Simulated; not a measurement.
**H₃O+ (singlet): a spread of methods, bases and active spaces at distance O1–H4 = 1.818 Å**

What do other methods, bases and active spaces give for H₃O+ (singlet) at this geometry, and how long do they take?

The runs use an electronic-structure code, Gaussian basis; the settings change from run to run.

### Step 1. The geometry

The geometry derives from a PBE0/def2-TZVP stationary point (not a proven minimum). One bond is set to the value named and the two fragments are kept rigid.

4 atoms, charge 1, spin multiplicity 1.

Atoms are counted from 1 here; the program's logs count them from 0.

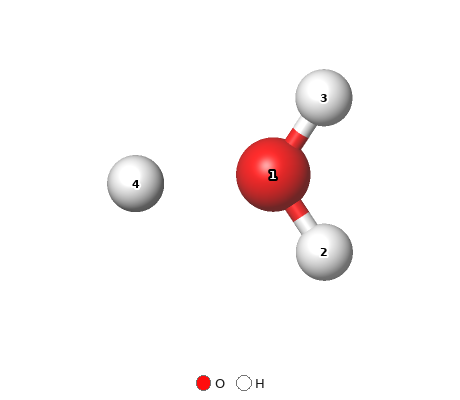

The structure; oxygen red, hydrogen white; atoms are numbered from 1 in the order of the file.

### Step 2. NEVPT4(SD)(2,3)/6-31G

The input, in.yaml:

```yaml
crystal:
  periodic: [false, false, false]
  atoms:
    - {symbol: O, position_ang: [0.021088, 0.037280, -0.053935]}
    - {symbol: H, position_ang: [0.961962, 0.051553, 0.213293]}
    - {symbol: H, position_ang: [-0.462614, 0.846805, 0.205988]}
    - {symbol: H, position_ang: [-0.834080, -1.490118, 0.436849]}
basis:
  gaussian: {orbitals: 6-31G}
total_charge: 1
correlation: {method: fic_nevpt4_sd, electrons: valence, active_space: {window: {electrons: 2, orbitals: 3}}}
scf: {lower_state_search: light}
```

The run is started by

```
> dft run in.yaml --threads 1 --pin off --events-out ev --progress --plain --max-ram 2393MiB
```

What it wrote:

```text
Functional definition: HF
  name "HF"
  cite "Fock, Z. Phys. 61, 126 (1930) doi:10.1007/BF01340294"
  parent pbe
  exchange = exact_x
  correlation = 0
171 factors; integrals over basis functions are off by at most 2.8e-4 eV
mean field evaluation 1: about -2063.3073 eV, gradient 6.5e1 eV
mean field evaluation 2: about -2063.3105 eV, gradient 6.5e1 eV
mean field evaluation 4: about -2071.1880 eV, gradient 1.8e0 eV
mean field evaluation 8: about -2071.2070 eV, gradient 2.6e-4 eV
mean field -2071.20695726 eV, -76.1154517647 hartree, gradient 2.2e-6 eV, S^2 0.000000; 0 other end points of the search recorded, 0 dependent functions left out; unrestricted orbitals would lower it
reference -2071.20695726 eV, -76.1154517647 hartree; 5, 5 occupied and 10, 10 virtual orbitals, 171 factors
state -2072.23110630 eV, -76.1530885478 hartree
state -2072.23110630 eV, -76.1530885478 hartree; corrected -2075.45362289 eV, -76.2715138481 hartree
Total energy: -2075.45362289 eV, -76.2715138481 hartree
```

It took 0.3 s on 1 thread of Arm Neoverse V1, shared host.

From the report: 9 determinants; active occupations 1.90, 0.10, 0.00.

### Step 3. BCCD on RHF/def2-mTZVP

Changes to in.yaml since step 2:

```diff
@@ -8,5 +8,7 @@
 basis:
-  gaussian: {orbitals: 6-31G}
+  gaussian: {orbitals: def2-mTZVP}
 total_charge: 1
-correlation: {method: fic_nevpt4_sd, electrons: valence, active_space: {window: {electrons: 2, orbitals: 3}}}
-scf: {lower_state_search: light}
+magnetization: {spin_polarized: false}
+hamiltonian: {pseudopotentials: {relativity: none}}
+correlation: {method: bccd, electrons: outside_noble_gas}
+output: {forces: true}
```

Launched as before.

What it wrote (excerpt; [...] marks lines left out):

```text
Functional definition: HF
  name "HF"
  cite "Fock, Z. Phys. 61, 126 (1930) doi:10.1007/BF01340294"
  parent pbe
[...]
321 factors; integrals over basis functions are off by at most 9.5e-4 eV
[...]
mean field -2072.68951454 eV, -76.1699347400 hartree, gradient 1.5e-6 eV, S^2 0.000000; 0 other end points of the search recorded, 0 dependent functions left out; unrestricted orbitals would lower it
1 core orbitals not correlated: weight in the atoms' cores, before any rotation towards them, 1.000 or more for the frozen orbitals, at most 0.000 for the correlated occupied ones
reference -2072.68951454 eV, -76.1699347400 hartree; 4, 4 occupied and 28, 28 virtual orbitals, 321 factors
second order -6.15396134 eV of doubles, -0.00000000 eV of singles
cycle   1  -6.05570963 eV  change    9.8e-2 eV  update   8.1e-2
[...]
cycle  12  -6.33165953 eV  change   -2.9e-6 eV  update   3.2e-6
[...]
Total energy: -2079.02117407 eV, -76.4026189360 hartree
Atom 0 at     0.021088     0.037280    -0.053935 Å, force    -1.783706    -3.198212    -0.323190 eV/Å
Atom 1 at     0.961962     0.051553     0.213293 Å, force     0.011376    -0.098755     0.540350 eV/Å
Atom 2 at    -0.462614     0.846805     0.205988 Å, force    -0.094255    -0.039788     0.539808 eV/Å
Atom 3 at    -0.834080    -1.490118     0.436849 Å, force     1.866584     3.336755    -0.756968 eV/Å
Dipole moment:    -0.227136    -0.403328     0.386652 e Å
```

It took 0.51 s on 1 thread of Arm Neoverse V1, shared host.

From the report: correlation -6.3317 eV; largest double amplitude 0.11.

### Step 4. CCSD on UHF/6-31G

The input, in.yaml:

```yaml
crystal:
  periodic: [false, false, false]
  atoms:
    - {symbol: O, position_ang: [0.021088, 0.037280, -0.053935]}
    - {symbol: H, position_ang: [0.961962, 0.051553, 0.213293]}
    - {symbol: H, position_ang: [-0.462614, 0.846805, 0.205988]}
    - {symbol: H, position_ang: [-0.834080, -1.490118, 0.436849]}
basis:
  gaussian: {orbitals: 6-31G}
total_charge: 1
magnetization: {spin_polarized: true, initial_magnetization: 0}
correlation: {method: ccsd, electrons: outside_noble_gas}
accuracy: high
```

Same command.

What it wrote (excerpt; [...] marks lines left out):

```text
Functional definition: HF
  name "HF"
  cite "Fock, Z. Phys. 61, 126 (1930) doi:10.1007/BF01340294"
  parent pbe
[...]
282 factors; integrals over basis functions are off by at most 3.4e-9 eV
[...]
mean field -2071.24148848 eV, -76.1167207637 hartree, gradient 3.5e-8 eV, S^2 0.238677; 8 other end points of the search recorded, 0 dependent functions left out
determinant -2071.24148848 eV, -76.1167207637 hartree, with singles and doubles -2075.44553762 eV, -76.2712167201 hartree
determinant -2068.91483894 eV, -76.0312179701 hartree, with singles and doubles -2071.89063349 eV, -76.1405764028 hartree
determinant -2071.20694668 eV, -76.1154513759 hartree, with singles and doubles -2075.46205479 eV, -76.2718237147 hartree
determinant -2071.24148848 eV, -76.1167207637 hartree, with singles and doubles -2075.45910347 eV, -76.2717152558 hartree
determinant -2071.20694668 eV, -76.1154513759 hartree, with singles and doubles -2075.46353562 eV, -76.2718781342 hartree
1 core orbitals not correlated: weight in the atoms' cores, before any rotation towards them, 1.000 or more for the frozen orbitals, at most 0.000 for the correlated occupied ones
reference -2071.20694668 eV, -76.1154513759 hartree; 4, 4 occupied and 10, 10 virtual orbitals, 282 factors
second order -4.02609776 eV of doubles, -0.00000000 eV of singles
cycle   1  -4.25658650 eV  change    2.4e-6 eV  update   9.4e-7
[...]
cycle  13  -4.25658566 eV  change  -9.5e-11 eV  update  6.7e-10
Total energy: -2075.46353234 eV, -76.2718780138 hartree
```

Wall time 0.48 s (1 thread of Arm Neoverse V1, shared host).

From the report: ⟨S²⟩ of the determinant 0.000 (pure singlet: 0.00); correlation -4.2566 eV; T1 0.038; largest double amplitude 0.10.

### Step 5. CCSD/6-31G

Changes to in.yaml since step 4:

```diff
@@ -11,3 +11,5 @@
 magnetization: {spin_polarized: true, initial_magnetization: 0}
+hamiltonian: {xc: {name: PBE0}}
 correlation: {method: ccsd, electrons: outside_noble_gas}
-accuracy: high
+scf: {lower_state_search: full}
+output: {forces: true}
```

Same command.

What it wrote (excerpt; [...] marks lines left out):

```text
Functional definition: PBE0
  name "PBE0"
  cite "Adamo & Barone, J. Chem. Phys. 110, 6158 (1999) doi:10.1063/1.478522"
  cite "Perdew, Burke & Ernzerhof, Phys. Rev. Lett. 77, 3865 (1996) doi:10.1103/PhysRevLett.77.3865"
  parent pbe
[...]
171 factors; integrals over basis functions are off by at most 2.8e-4 eV
[...]
mean field -2080.41277572 eV, -76.4537593534 hartree, gradient 1.0e-6 eV, S^2 0.000000; 4 other end points of the search recorded, 0 dependent functions left out
1 core orbitals not correlated: weight in the atoms' cores, before any rotation towards them, 1.000 or more for the frozen orbitals, at most 0.000 for the correlated occupied ones
reference -2071.03896019 eV, -76.1092779863 hartree; 4, 4 occupied and 10, 10 virtual orbitals, 171 factors
second order -4.30053227 eV of doubles, -0.12175579 eV of singles
cycle   1  -4.12313544 eV  change    2.9e-1 eV  update   8.7e-2
[...]
cycle  15  -4.40474001 eV  change    2.2e-7 eV  update   8.8e-8
[...]
Total energy: -2075.44370019 eV, -76.2711491958 hartree
Atom 0 at     0.021088     0.037280    -0.053935 Å, force    -1.799203    -3.217378     0.612502 eV/Å
Atom 1 at     0.961962     0.051553     0.213293 Å, force     0.455151    -0.406520     0.182152 eV/Å
Atom 2 at    -0.462614     0.846805     0.205988 Å, force    -0.586311     0.174864     0.176812 eV/Å
Atom 3 at    -0.834080    -1.490118     0.436849 Å, force     1.930363     3.449034    -0.971465 eV/Å
Dipole moment:    -0.195321    -0.345359     0.493018 e Å
```

Run time: 1.2 s. Hardware: 1 thread of Arm Neoverse V1, shared host.

From the report: ⟨S²⟩ of the determinant 0.000 (pure singlet: 0.00); correlation -4.4047 eV; T1 0.012; largest double amplitude 0.11. The orbitals are Kohn-Sham ones, so correlation energy and T1 don't compare with those on Hartree-Fock orbitals.

### Step 6. CCSD on RHF/pcseg-2

The input, in.yaml:

```yaml
crystal:
  periodic: [false, false, false]
  atoms:
    - {symbol: O, position_ang: [0.021088, 0.037280, -0.053935]}
    - {symbol: H, position_ang: [0.961962, 0.051553, 0.213293]}
    - {symbol: H, position_ang: [-0.462614, 0.846805, 0.205988]}
    - {symbol: H, position_ang: [-0.834080, -1.490118, 0.436849]}
basis:
  gaussian: {orbitals: pcseg-2}
total_charge: 1
magnetization: {spin_polarized: false}
correlation: {method: ccsd, electrons: valence}
output: {forces: true}
```

The command is unchanged.

What it wrote (excerpt; [...] marks lines left out):

```text
Functional definition: HF
  name "HF"
  cite "Fock, Z. Phys. 61, 126 (1930) doi:10.1007/BF01340294"
  parent pbe
[...]
401 factors; integrals over basis functions are off by at most 1.4e-3 eV
[...]
mean field -2072.89774253 eV, -76.1775869772 hartree, gradient 3.0e-6 eV, S^2 0.000000; 0 other end points of the search recorded, 0 dependent functions left out; unrestricted orbitals would lower it
1 core orbitals not correlated: weight in the atoms' cores, before any rotation towards them, 1.000 or more for the frozen orbitals, at most 0.000 for the correlated occupied ones
reference -2072.89774253 eV, -76.1775869772 hartree; 4, 4 occupied and 67, 67 virtual orbitals, 401 factors
second order -7.35878334 eV of doubles, -0.00000000 eV of singles
cycle   1  -7.23611828 eV  change    1.2e-1 eV  update   7.5e-2
[...]
cycle  12  -7.51586041 eV  change   -5.0e-6 eV  update   3.2e-6
[...]
Total energy: -2080.41360294 eV, -76.4537897531 hartree
Atom 0 at     0.021088     0.037280    -0.053935 Å, force    -1.635316    -2.926709     0.295762 eV/Å
Atom 1 at     0.961962     0.051553     0.213293 Å, force    -0.477873    -0.090457     0.284034 eV/Å
Atom 2 at    -0.462614     0.846805     0.205988 Å, force     0.171566    -0.452998     0.287365 eV/Å
Atom 3 at    -0.834080    -1.490118     0.436849 Å, force     1.941623     3.470163    -0.867161 eV/Å
Dipole moment:    -0.247881    -0.440297     0.407720 e Å
```

Run time: 2.2 s. Hardware: 1 thread of Arm Neoverse V1, shared host.

From the report: correlation -7.5159 eV; T1 0.027; largest double amplitude 0.09.

### Step 7. CCSD(T)/6-31G

Changes to in.yaml since step 6:

```diff
@@ -8,6 +8,7 @@
 basis:
-  gaussian: {orbitals: pcseg-2}
+  gaussian: {orbitals: 6-31G}
 total_charge: 1
 magnetization: {spin_polarized: false}
-correlation: {method: ccsd, electrons: valence}
+hamiltonian: {xc: {name: PBE0}}
+correlation: {method: ccsd_t, electrons: outside_noble_gas}
 output: {forces: true}
```

Same command.

What it wrote (excerpt; [...] marks lines left out):

```text
Functional definition: PBE0
  name "PBE0"
  cite "Adamo & Barone, J. Chem. Phys. 110, 6158 (1999) doi:10.1063/1.478522"
  cite "Perdew, Burke & Ernzerhof, Phys. Rev. Lett. 77, 3865 (1996) doi:10.1103/PhysRevLett.77.3865"
  parent pbe
[...]
171 factors; integrals over basis functions are off by at most 2.8e-4 eV
[...]
mean field -2080.41277572 eV, -76.4537593534 hartree, gradient 1.4e-6 eV, S^2 0.000000; 0 other end points of the search recorded, 0 dependent functions left out
1 core orbitals not correlated: weight in the atoms' cores, before any rotation towards them, 1.000 or more for the frozen orbitals, at most 0.000 for the correlated occupied ones
reference -2071.03896019 eV, -76.1092779862 hartree; 4, 4 occupied and 10, 10 virtual orbitals, 171 factors
second order -4.30053227 eV of doubles, -0.12175579 eV of singles
cycle   1  -4.12313513 eV  change    2.9e-1 eV  update   8.7e-2
[...]
cycle  12  -4.40473944 eV  change    3.0e-6 eV  update   2.0e-6
perturbative correction -0.08681988 eV, -0.0031905716 hartree
[...]
Total energy: -2075.53051951 eV, -76.2743397468 hartree
Atom 0 at     0.021088     0.037280    -0.053935 Å, force    -1.767055    -3.160981     0.482796 eV/Å
Atom 1 at     0.961962     0.051553     0.213293 Å, force     0.530160    -0.422438     0.224095 eV/Å
Atom 2 at    -0.462614     0.846805     0.205988 Å, force    -0.639553     0.230539     0.218096 eV/Å
Atom 3 at    -0.834080    -1.490118     0.436849 Å, force     1.876448     3.352881    -0.924987 eV/Å
Dipole moment:    -0.185342    -0.327542     0.486805 e Å
```

It took 0.51 s on 1 thread of Arm Neoverse V1, shared host.

From the report: correlation -4.4916 eV; T1 0.012; largest double amplitude 0.11. The orbitals are Kohn-Sham ones, so correlation energy and T1 don't compare with those on Hartree-Fock orbitals.

### Step 8. BCCD(T)/def2-mTZVP

Changes to in.yaml since step 7:

```diff
@@ -8,7 +8,6 @@
 basis:
-  gaussian: {orbitals: 6-31G}
+  gaussian: {orbitals: def2-mTZVP}
 total_charge: 1
 magnetization: {spin_polarized: false}
-hamiltonian: {xc: {name: PBE0}}
-correlation: {method: ccsd_t, electrons: outside_noble_gas}
-output: {forces: true}
+hamiltonian: {xc: {name: B3LYP}}
+correlation: {method: bccd_t, electrons: outside_noble_gas}
```

The command is unchanged.

What it wrote (excerpt; [...] marks lines left out):

```text
Functional definition: B3LYP
  name "B3LYP"
  cite "Stephens, Devlin, Chabalowski & Frisch, J. Phys. Chem. 98, 11623 (1994) doi:10.1021/j100096a001"
  cite "Becke, Phys. Rev. A 38, 3098 (1988) doi:10.1103/PhysRevA.38.3098"
  cite "Lee, Yang & Parr, Phys. Rev. B 37, 785 (1988) doi:10.1103/PhysRevB.37.785"
  cite "Vosko, Wilk & Nusair, Can. J. Phys. 58, 1200 (1980) doi:10.1139/p80-159"
[...]
321 factors; integrals over basis functions are off by at most 9.5e-4 eV
[...]
mean field -2084.25852779 eV, -76.5950881350 hartree, gradient 1.0e-7 eV, S^2 0.000000; 0 other end points of the search recorded, 0 dependent functions left out; unrestricted orbitals would lower it
1 core orbitals not correlated: weight in the atoms' cores, before any rotation towards them, 1.000 or more for the frozen orbitals, at most 0.000 for the correlated occupied ones
reference -2072.36614981 eV, -76.1580513053 hartree; 4, 4 occupied and 28, 28 virtual orbitals, 321 factors
second order -6.54003803 eV of doubles, -0.26265609 eV of singles
cycle   1  -6.31796537 eV  change    4.7e-1 eV  update   9.4e-2
[...]
cycle  12  -6.63792022 eV  change   -6.2e-7 eV  update   4.8e-6
perturbative correction -0.21586828 eV, -0.0079330130 hartree
Total energy: -2079.21993831 eV, -76.4099233869 hartree
```

Run time: 0.78 s. Hardware: 1 thread of Arm Neoverse V1, shared host.

From the report: correlation -6.8538 eV; largest double amplitude 0.11.

### Step 9. FCI/6-31G

Changes to in.yaml since step 8:

```diff
@@ -8,6 +8,6 @@
 basis:
-  gaussian: {orbitals: def2-mTZVP}
+  gaussian: {orbitals: 6-31G}
 total_charge: 1
-magnetization: {spin_polarized: false}
-hamiltonian: {xc: {name: B3LYP}}
-correlation: {method: bccd_t, electrons: outside_noble_gas}
+correlation: {method: fci, electrons: outside_noble_gas}
+scf: {lower_state_search: off}
+output: {forces: true}
```

Same command.

What it wrote (excerpt; [...] marks lines left out):

```text
Functional definition: HF
  name "HF"
  cite "Fock, Z. Phys. 61, 126 (1930) doi:10.1007/BF01340294"
  parent pbe
[...]
277 factors; integrals over basis functions are off by at most 4.6e-8 eV
[...]
mean field -2071.20694665 eV, -76.1154513749 hartree, gradient 2.2e-6 eV, S^2 0.000000; 0 other end points of the search recorded, 0 dependent functions left out; unrestricted orbitals would lower it
1 core orbitals not correlated: weight in the atoms' cores, before any rotation towards them, 1.000 or more for the frozen orbitals, at most 0.000 for the correlated occupied ones
reference -2071.20694665 eV, -76.1154513749 hartree; 4, 4 occupied and 10, 10 virtual orbitals, 277 factors
state -2075.55906073 eV, -76.2753886174 hartree
[...]
Total energy: -2075.55906073 eV, -76.2753886174 hartree
Atom 0 at     0.021088     0.037280    -0.053935 Å, force    -1.776278    -3.177618     0.470350 eV/Å
Atom 1 at     0.961962     0.051553     0.213293 Å, force     0.546458    -0.423580     0.230455 eV/Å
Atom 2 at    -0.462614     0.846805     0.205988 Å, force    -0.649127     0.243841     0.224324 eV/Å
Atom 3 at    -0.834080    -1.490118     0.436849 Å, force     1.878948     3.357357    -0.925129 eV/Å
Dipole moment:    -0.184765    -0.326512     0.486294 e Å
Checks for a lower state left out: starts, cluster_reference, orbital_swaps, neighbouring_geometries, increment
```

Wall time 2.1 s (1 thread of Arm Neoverse V1, shared host).

From the report: 501,761 determinants, symmetry A'.

### Step 10. CCSDTQ on UHF/STO-3G

Changes to in.yaml since step 9:

```diff
@@ -8,6 +8,7 @@
 basis:
-  gaussian: {orbitals: 6-31G}
+  gaussian: {orbitals: STO-3G}
 total_charge: 1
-correlation: {method: fci, electrons: outside_noble_gas}
-scf: {lower_state_search: off}
+magnetization: {spin_polarized: true, initial_magnetization: 0}
+correlation: {method: ccsdtq, electrons: all}
+scf: {lower_state_search: full}
 output: {forces: true}
```

Launched as before.

What it wrote (excerpt; [...] marks lines left out):

```text
Functional definition: HF
  name "HF"
  cite "Fock, Z. Phys. 61, 126 (1930) doi:10.1007/BF01340294"
  parent pbe
[...]
108 factors; integrals over basis functions are off by at most 4.5e-8 eV
[...]
mean field -2044.79388449 eV, -75.1447892438 hartree, gradient 2.2e-6 eV, S^2 0.705636; 12 other end points of the search recorded, 0 dependent functions left out
determinant -2044.79388449 eV, -75.1447892438 hartree, with singles and doubles -2046.74797849 eV, -75.2166008739 hartree
determinant -2044.06458982 eV, -75.1179881591 hartree, with singles and doubles -2046.84695263 eV, -75.2202381066 hartree
determinant -2042.73441841 eV, -75.0691052616 hartree, with singles and doubles -2043.91840713 eV, -75.1126160443 hartree
determinant -2044.79388449 eV, -75.1447892438 hartree, with singles and doubles -2046.88774115 eV, -75.2217370570 hartree
determinant -2044.06458982 eV, -75.1179881591 hartree, with singles and doubles -2046.86160615 eV, -75.2207766134 hartree
reference -2044.79388449 eV, -75.1447892438 hartree; 5, 5 occupied and 3, 3 virtual orbitals, 108 factors
second order -1.02102648 eV of doubles, -0.00000000 eV of singles
cycle   1  -1.27270112 eV  change   -2.5e-1 eV  update   5.1e-2
[...]
cycle  22  -2.15697929 eV  change   -2.0e-7 eV  update   1.8e-7
[...]
Total energy: -2046.95086377 eV, -75.2240567705 hartree
Atom 0 at     0.021088     0.037280    -0.053935 Å, force    -3.575143    -6.428946    -2.678955 eV/Å
Atom 1 at     0.961962     0.051553     0.213293 Å, force     2.819129    -0.057213     1.743750 eV/Å
Atom 2 at    -0.462614     0.846805     0.205988 Å, force    -1.541786     2.377214     1.721388 eV/Å
Atom 3 at    -0.834080    -1.490118     0.436849 Å, force     2.297800     4.108945    -0.786182 eV/Å
Dipole moment:    -0.027093    -0.045299     0.352048 e Å
```

Run time: 54 s. Hardware: 1 thread of Arm Neoverse V1, shared host; peak memory 0.3 GiB.

From the report: ⟨S²⟩ of the determinant 0.706 (pure singlet: 0.00); correlation -2.1570 eV; T1 0.111; largest double amplitude 0.39. The determinant is far from a pure spin state, so its energy mixes those of several spin states (harmless only where they are near-degenerate, as at dissociation).

### Step 11. The runs in one table

Where basis and cores are those of an earlier FCI/6-31G run (-2075.5591 eV), and the state is the same kind, the miss against it is given.

```
                                 level         correlated  functions  energy (eV)  from FCI (meV)    time
                 NEVPT4(SD)(2,3)/6-31G            valence         15   -2075.4536                   0.3 s
                BCCD on RHF/def2-mTZVP  outside noble gas         33   -2079.0212                  0.51 s
                     CCSD on UHF/6-31G  outside noble gas         15   -2075.4635            95.5  0.48 s
         CCSD/6-31G (on PBE0 orbitals)  outside noble gas         15   -2075.4437           115.4   1.2 s
                   CCSD on RHF/pcseg-2            valence         72   -2080.4136                   2.2 s
      CCSD(T)/6-31G (on PBE0 orbitals)  outside noble gas         15   -2075.5305            28.5  0.51 s
BCCD(T)/def2-mTZVP (on B3LYP orbitals)  outside noble gas         33   -2079.2199                  0.78 s
                             FCI/6-31G  outside noble gas         15   -2075.5591             0.0   2.1 s
                  CCSDTQ on UHF/STO-3G                all          8   -2046.9509                    54 s
```

### Step 12. Summary of results

| quantity | value |
| --- | --- |
| runs | 9 |
| quickest | NEVPT4(SD)(2,3)/6-31G, 0.3 s |
| slowest | CCSDTQ on UHF/STO-3G, 54 s |

In words: Total energies in different bases, with other cores or another treatment of relativity can't be set against each other. CCSDTQ on UHF/STO-3G took 178 times as long as NEVPT4(SD)(2,3)/6-31G; the jobs differ in more than the method. Among the correlated runs with a miss given, it spans -0 to +115 meV. Cores frozen from Kohn-Sham orbitals shift the total energy.
